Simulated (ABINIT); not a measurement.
# The band structure of PtS₂

PtS₂ in the trigonal space group P3̄m1; a = 3.549 Å and c = 5.597 Å. These bands were taken from an LDA calculation by ABINIT (a plane-wave cutoff of 925 eV). Dots are the computed points. Zero is the top of the valence band.

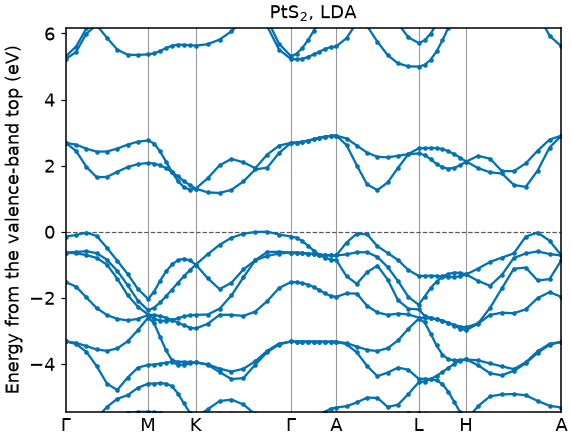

## Exercises

1. Where on the path does the valence band peak?
2. Where is the bottom of the conduction band?
3. Is the gap on this path direct, and how large is it?

## Answers

1. Between Γ and K (about 25 % of the way from Γ).
2. Between K and Γ (about 25 % of the way from K).
3. Indirect, 1.17 eV; the smallest vertical gap is 1.45 eV.

Gaps from LDA tend to fall short of measured ones, often by a third or more. Spin–orbit coupling is left out; with Pt in the crystal it would split and shift some of these bands, gaps included.

Measured cost of this study's runs, whether or not they are used above (ABINIT, LDA, PtS2, 3 atoms, cutoff 34 Ha), all on 4 MPI ranks of Arm Neoverse V1, shared host:

| run | k-mesh | wall time |
| --- | --- | --- |
| SCF | 6×6×4 | 23 s |
| bands | – | 34 s |

Each time is that of one step. Some steps read the files of earlier runs, which need not all be listed here.
